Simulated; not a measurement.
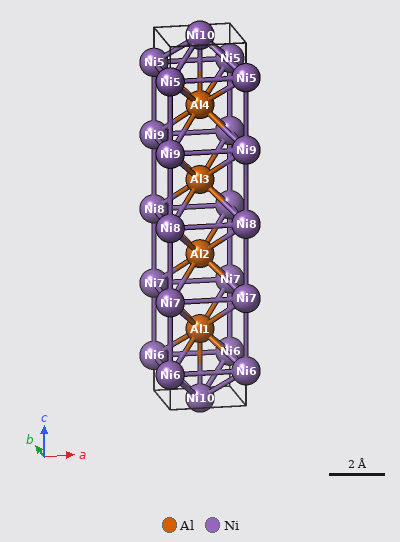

The input geometry (ball-and-stick view of the cell of the calculation, seen slightly off an axis; atoms are numbered from 1 in the order of the input). An atom can appear more than once, as a periodic image.

# Al$_{2}$Ni$_{3}$: geometry relaxation (part 1 of 3)

Al$_{2}$Ni$_{3}$ (10 atoms in the cell), computed with DFT PBEsol, scalar-relativistic, plane waves, PAW, spin-polarised.

The structure derives from a Materials Project entry. It belongs to a series of runs on one base structure; here: the database's cell, atoms relaxed. Figures and captions count atoms from 1; the log counts them from 0 in places.

Input:
```yaml
crystal:
  lattice:
    - [2.86914643, 0.0, 0.0]
    - [0.0, 2.86914643, 0.0]
    - [0.0, 0.0, 13.90152731]
  atoms:
    - { symbol: Al, position: [0.5, 0.5, 0.19137872] }
    - { symbol: Al, position: [0.5, 0.5, 0.3977847] }
    - { symbol: Al, position: [0.5, 0.5, 0.6022153] }
    - { symbol: Al, position: [0.5, 0.5, 0.80862128] }
    - { symbol: Ni, position: [0.0, 0.0, 0.90385694] }
    - { symbol: Ni, position: [0.0, 0.0, 0.09614306] }
    - { symbol: Ni, position: [0.0, 0.0, 0.29540283] }
    - { symbol: Ni, position: [0.0, 0.0, 0.5] }
    - { symbol: Ni, position: [0.0, 0.0, 0.70459717] }
    - { symbol: Ni, position: [0.5, 0.5, 0.0], spin: 0.18 }
basis:
  ecutwfc: 420
kpoints:
  mp_grid: { grid: [12, 12, 4] }
hamiltonian:
  xc: pbesol
scf:
  occupations: { method: gaussian, width: 0.1 }
output:
  forces: true
  stress: true
  eigenvalues: true
  populations: true
  write_density: true
  write_potential: true
  elf: true
  volumetric_format: npy
magnetization:
  spin_polarized: true
relax:
  adjacent_minimum: "off"
  f_tol: 0.01
  max_steps: 40
```

Command:
```bash
dft run input.yaml --threads 2 --pin off --max-ram 5120MiB --backend cpu --events-out ev --progress --plain --runs-dir out
```

The program's output:
```
Warning: output.stress: scf.convergence.dr2_threshold = 1e-7 eV (the SCF's general default) is looser than the 1e-9 eV advised for a printed stress (1e-10 eV for each atom of the cell: 10). What an SCF threshold leaves in a stress goes as its square root, and in the free energy as the threshold itself, and one threshold admits the most on a small cell: of the crystals measured, under no hybrid functional and no lock of the moments, on runs that ended without the residual-converged pass, on stresses that held no estimate of that error, the worst erred by over 100 MPa in a component at 1e-7 eV an atom and by under 5 at 1e-10. Every solve of this run answers to scf.convergence.dr2_threshold, and the tensor of one is reported: a single SCF on the reported geometry and on this run's grids (its basis.xc_grid and basis.ecutrho_ratio typed), with scf.convergence.dr2_threshold at 1e-9 eV or tighter, prints it and tightens no other solve. Else set scf.convergence.dr2_threshold to 1e-9 eV or tighter. The threshold is an SCF's pass mark: one that does not reach it within its budget of iterations ends unconverged, or closes short of it on a stop that the run arms, and scf.convergence.dr2_threshold's page says what that costs each kind of run
Engine: dft, x86_64-unknown-linux-gnu
Pseudopotentials: kind: paw
Pseudopotential: Al, paw, valence charge 3, recommended cutoff 420 eV (normal), Al.paw
Pseudopotential: Ni, paw, valence charge 18, recommended cutoff 420 eV (normal), Ni.paw
Functional definition: PBEsol
  exchange = pbesol_x
  correlation = pbesol_c
Crystal: 10 atoms, lattice volume = 114.437 Å³
Basis set: ecut = 420 eV, 2235 PW (Γ), exchange–correlation on 40×40×192 points (8 copies of the dense FFT grid, shifted against one another)
Bands: 73, of which v1, the nominal top of the filled ones, is band 60 counted from 1 (59 counted from 0)
Symmetry: 16 space group operations
Space group: P4/mmm (ITA 123), of the structure as read, at distance tolerance 4.9e-5 Å
Magnetic group: BNS 123.339 (UNI 999), of the structure as read, at distance tolerance 4.9e-5 Å
k-points: 84 of 576
Non-local potential: Al, projectors of the file, l = 0: 2, l = 1: 2, l = 2: 1
Non-local potential: Ni, projectors of the file, l = 0: 3, l = 1: 2, l = 2: 3, l = 3: 1
PAW form: soft (Blöchl's): semilocal exchange-correlation on the pseudo side does not see the compensation charge
PAW frozen core: Al, regenerated for the run's functional, and the local potential with it (the file was generated under x = pbe(κ = 0.804, μ = 0.2195149727645171), c = pbe(β = 0.06672455060314922))
PAW frozen core: Ni, regenerated for the run's functional, and the local potential with it (the file was generated under x = pbe(κ = 0.804, μ = 0.2195149727645171), c = pbe(β = 0.06672455060314922))
PAW one-centre angular grid: Al, 110 points (default); XC on 64 Gauss nodes
PAW one-centre angular grid: Ni, 590 points (default); XC on 64 Gauss nodes
Initial density: superposition of atomic densities (chi_scale 0.1, normalization cell)
Starting moments: Σ|m| = 0.18 μB on 1 of 10 sites
Initial wavefunctions: pseudopotential atomic-orbital guess
Functional: x = pbesol(κ = 0.804, μ = 0.12345679012345678), c = pbesol(β = 0.046)
iter 1 solved again at ethr=3.06e-3 eV; its pass at ethr=3.10e-3 eV (dr2=3.67e0 eV) is discarded
SCF iter   1: F=—  HF=-36925.358658 eV  |F-HF|=—  |Δ(HF+E_count)|=         —  Δρ=3.51e-2 (↑3.25e-2 ↓3.51e-2)  dr2=3.71e0  dr2_m=1.52e-2  M=0.240 μB ∫|m|=0.266 μB  β_m=0.30  ethr=3.06e-3  ⟨swp⟩=1.6  Hψ=58869  notcnv=0
Mixer restart at iter 1: flushing history
preconditioner: auto → Kerker (q_TF=auto, 2.750 Å⁻¹)  [metal: Δε(μ)=0.004 eV  Ē_g=6.503 eV  σ=0.100 eV  W_gap=0.03  n_scr=40 (ndim 8)  ℏωp=29.5 eV  f_vac=0.000  D(μ)=11.15/eV (n_scr^D=130)]
spin=Collinear: Kerker preconditioning applied to the charge; magnetization (m = ρ↑ − ρ↓) channel mixes plain (no charge-response kernel on spin).
SCF iter   2: F=—  HF=-36925.196905 eV  |F-HF|=—  |Δ(HF+E_count)|=   1.62e-1  Δρ=2.00e-2 (↑2.00e-2 ↓1.85e-2)  dr2=1.60e0  dr2_m=5.28e-3  M=0.231 μB ∫|m|=0.260 μB  β_m=0.28  ethr=3.06e-3  ⟨swp⟩=2.1  Hψ=19267  notcnv=0  defer=2
SCF iter   3: F=—  HF=-36927.535362 eV  |F-HF|=—  |Δ(HF+E_count)|=    2.34e0  Δρ=1.67e-2 (↑1.67e-2 ↓1.54e-2)  dr2=1.46e0  dr2_m=3.35e-3  M=0.230 μB ∫|m|=0.260 μB  β_m=0.37  ethr=1.34e-3  ⟨swp⟩=2.0  Hψ=15169  notcnv=0  defer=967
SCF iter   4: F=—  HF=-36930.884636 eV  |F-HF|=—  |Δ(HF+E_count)|=    3.35e0  Δρ=1.75e-2 (↑1.75e-2 ↓1.71e-2)  dr2=1.91e0  dr2_m=4.35e-4  M=0.213 μB ∫|m|=0.248 μB  β_m=0.32  ethr=1.22e-3  ⟨swp⟩=2.0  Hψ=13629  notcnv=0  defer=967
SCF iter   5: F=—  HF=-36932.305115 eV  |F-HF|=—  |Δ(HF+E_count)|=    1.42e0  Δρ=6.81e-3 (↑6.81e-3 ↓6.51e-3)  dr2=4.85e-1  dr2_m=4.45e-4  M=0.203 μB ∫|m|=0.237 μB  β_m=0.59  ethr=1.22e-3  ⟨swp⟩=2.1  Hψ=18957  notcnv=0  defer=989
SCF iter   6: F=—  HF=-36933.283705 eV  |F-HF|=—  |Δ(HF+E_count)|=   9.79e-1  Δρ=5.48e-3 (↑5.43e-3 ↓5.48e-3)  dr2=2.12e-1  dr2_m=3.92e-5  M=0.188 μB ∫|m|=0.225 μB  β_m=0.63  ethr=4.04e-4  ⟨swp⟩=2.0  Hψ=19505  notcnv=0  defer=987
SCF iter   7: F=—  HF=-36933.348336 eV  |F-HF|=—  |Δ(HF+E_count)|=         —  Δρ=1.63e-3 (↑8.72e-4 ↓1.63e-3)  dr2=8.52e-3  dr2_m=4.09e-4  M=0.169 μB ∫|m|=0.203 μB  β_m=0.63  ethr=1.77e-4  ⟨swp⟩=2.0  Hψ=21154  notcnv=0  defer=995
SCF iter   8: F=—  HF=-36933.346658 eV  |F-HF|=—  |Δ(HF+E_count)|=   1.68e-3  Δρ=1.04e-3 (↑9.68e-4 ↓1.04e-3)  dr2=5.20e-3  dr2_m=2.84e-5  M=0.178 μB ∫|m|=0.210 μB  β_m=0.67  ethr=7.10e-6  ⟨swp⟩=2.0  Hψ=19119  notcnv=0  defer=995
SCF iter   9: F=—  HF=-36933.348401 eV  |F-HF|=—  |Δ(HF+E_count)|=   1.74e-3  Δρ=1.27e-3 (↑9.91e-4 ↓1.27e-3)  dr2=8.53e-3  dr2_m=3.23e-5  M=0.180 μB ∫|m|=0.212 μB  β_m=0.57  ethr=4.33e-6  ⟨swp⟩=2.0  Hψ=16400  notcnv=0  defer=995
SCF iter  10: F=—  HF=-36933.347919 eV  |F-HF|=—  |Δ(HF+E_count)|=   4.82e-4  Δρ=8.05e-4 (↑6.70e-4 ↓8.05e-4)  dr2=3.86e-3  dr2_m=7.55e-6  M=0.180 μB ∫|m|=0.213 μB  β_m=0.60  ethr=4.33e-6  ⟨swp⟩=1.1  Hψ=12279  notcnv=0  defer=995
SCF iter  11: F=—  HF=-36933.348924 eV  |F-HF|=—  |Δ(HF+E_count)|=   1.01e-3  Δρ=3.40e-4 (↑3.40e-4 ↓3.37e-4)  dr2=4.99e-4  dr2_m=3.06e-6  M=0.179 μB ∫|m|=0.211 μB  β_m=0.80  ethr=3.22e-6  ⟨swp⟩=1.5  Hψ=12795  notcnv=0  defer=995
SCF iter  12: F=—  HF=-36933.349241 eV  |F-HF|=—  |Δ(HF+E_count)|=   3.17e-4  Δρ=4.23e-4 (↑4.23e-4 ↓4.06e-4)  dr2=5.27e-4  dr2_m=8.40e-7  M=0.179 μB ∫|m|=0.211 μB  β_m=0.80  ethr=4.16e-7  ⟨swp⟩=2.1  Hψ=15495  notcnv=0  defer=995
SCF iter  13: F=—  HF=-36933.349331 eV  |F-HF|=—  |Δ(HF+E_count)|=   8.98e-5  Δρ=8.99e-5 (↑8.99e-5 ↓7.67e-5)  dr2=3.30e-5  dr2_m=2.37e-7  M=0.178 μB ∫|m|=0.210 μB  β_m=0.80  ethr=4.16e-7  ⟨swp⟩=2.0  Hψ=17363  notcnv=0  defer=995
SCF iter  14: F=—  HF=-36933.349340 eV  |F-HF|=—  |Δ(HF+E_count)|=   8.90e-6  Δρ=8.41e-5 (↑7.38e-5 ↓8.41e-5)  dr2=2.78e-5  dr2_m=4.15e-7  M=0.178 μB ∫|m|=0.210 μB  β_m=0.73  ethr=2.75e-8  ⟨swp⟩=2.0  Hψ=17898  notcnv=0  defer=995
SCF iter  15: F=—  HF=-36933.349340 eV  |F-HF|=—  |Δ(HF+E_count)|=   1.50e-7  Δρ=3.56e-5 (↑3.50e-5 ↓3.56e-5)  dr2=6.97e-6  dr2_m=1.81e-7  M=0.178 μB ∫|m|=0.210 μB  β_m=0.79  ethr=2.32e-8  ⟨swp⟩=2.0  Hψ=15407  notcnv=0  defer=995
SCF iter  16: F=—  HF=-36933.349339 eV  |F-HF|=—  |Δ(HF+E_count)|=   2.67e-7  Δρ=1.27e-5 (↑1.27e-5 ↓8.81e-6)  dr2=4.12e-7  dr2_m=1.63e-8  M=0.177 μB ∫|m|=0.209 μB  β_m=0.75  ethr=5.81e-9  ⟨swp⟩=1.9  Hψ=13385  notcnv=0  defer=995
SCF iter  17: F=—  HF=-36933.349340 eV  |F-HF|=—  |Δ(HF+E_count)|=   7.03e-8  Δρ=3.03e-5 (↑1.68e-5 ↓3.03e-5)  dr2=3.04e-6  dr2_m=5.58e-8  M=0.177 μB ∫|m|=0.209 μB  β_m=0.88  ethr=3.43e-10  ⟨swp⟩=2.0  Hψ=16897  notcnv=0  defer=995
SCF iter  18: F=—  HF=-36933.349340 eV  |F-HF|=—  |Δ(HF+E_count)|=   3.81e-8  Δρ=2.65e-5 (↑2.52e-5 ↓2.65e-5)  dr2=2.60e-6  dr2_m=2.60e-9  M=0.177 μB ∫|m|=0.209 μB  β_m=0.62  ethr=3.43e-10  ⟨swp⟩=2.0  Hψ=16722  notcnv=0  defer=995
SCF iter  19: F=—  HF=-36933.349339 eV  |F-HF|=—  |Δ(HF+E_count)|=   1.23e-7  Δρ=1.37e-5 (↑1.08e-5 ↓1.37e-5)  dr2=6.47e-7  dr2_m=5.13e-9  M=0.177 μB ∫|m|=0.209 μB  β_m=0.57  ethr=3.43e-10  ⟨swp⟩=14.4  Hψ=91674  notcnv=0
SCF iter  20: F=-36933.349339 eV  HF=-36933.349339 eV  |F-HF|=5.25e-8  |Δ(HF+E_count)|=   3.00e-8  Δρ=3.98e-6 (↑3.20e-6 ↓3.98e-6)  dr2=5.63e-8  dr2_m=5.42e-10  M=0.177 μB ∫|m|=0.209 μB  ethr=3.43e-10  ⟨swp⟩=6.2  Hψ=64263  notcnv=0
SCF 1 converged in 20 iterations: F = -36933.349339 eV  dr2 = 5.63e-8
  greatest PAW one-centre occupation: 1.001 electrons in one spin orbital (limit 2), on the Ni atom at site 7 (counted from 0), in its partial waves of l = 1
relax step   1: F+E_penalty+E_count = -36933.34933934 eV  Δ(F+E_penalty+E_count) = +0.000e0 eV  max|allowed force component| = 9.246e-2 eV/Å  Δτ_max = 0.0000 Å  (20 SCF iters, dr2 threshold 2.50e-6 eV, accepted)
Initial density: handed on by an earlier stage of this run
Starting moments: Σ|m| = 0.18 μB on 1 of 10 sites; this step starts from the density that it was given
Initial wavefunctions: those handed on with the density
iter 1 solved again at ethr=7.45e-7 eV; its pass at ethr=3.10e-3 eV (dr2=8.94e-4 eV) is discarded
```

The PBEsol relaxation behind this (10 atoms in its input) took 2.8 min of wall time on 2 threads of Intel Xeon 6975P-C (Granite Rapids), with a peak memory of 1.2 GiB. The host was shared with other jobs. The program was a development build.
